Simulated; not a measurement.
# LaFe₃B₄O₁₂: which moments are parallel?

LaFe₃B₄O₁₂, trigonal, space group R32 (No. 155). Collinear spins, PBEsol+U. Arrows show the moments; their direction in space is only a way to draw them. Other atoms are drawn small. Thin lines mark a cell that repeats in the calculation.

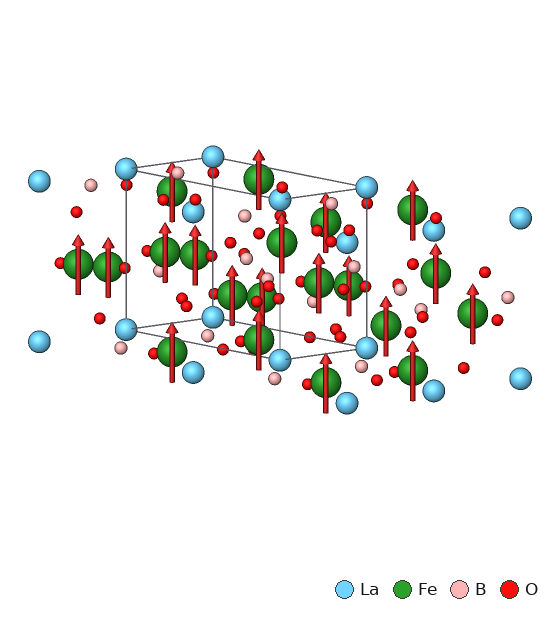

The Fe atoms carry 3.94 μB each, as the program attributes them to the atoms. Weaker moments, up to 0.14 μB on O, have no arrow. All Fe moments point the same way: the order is ferromagnetic. One run doesn't tell whether another order has a lower energy.

The run (SCF, PBEsol+U, spin-polarised, LaFe3B4O12, 20 atoms, k-mesh 6×6×6, cutoff 420 eV) took 6.7 s on 1 × NVIDIA GB200 with 32 threads of Arm Neoverse V2, shared host.
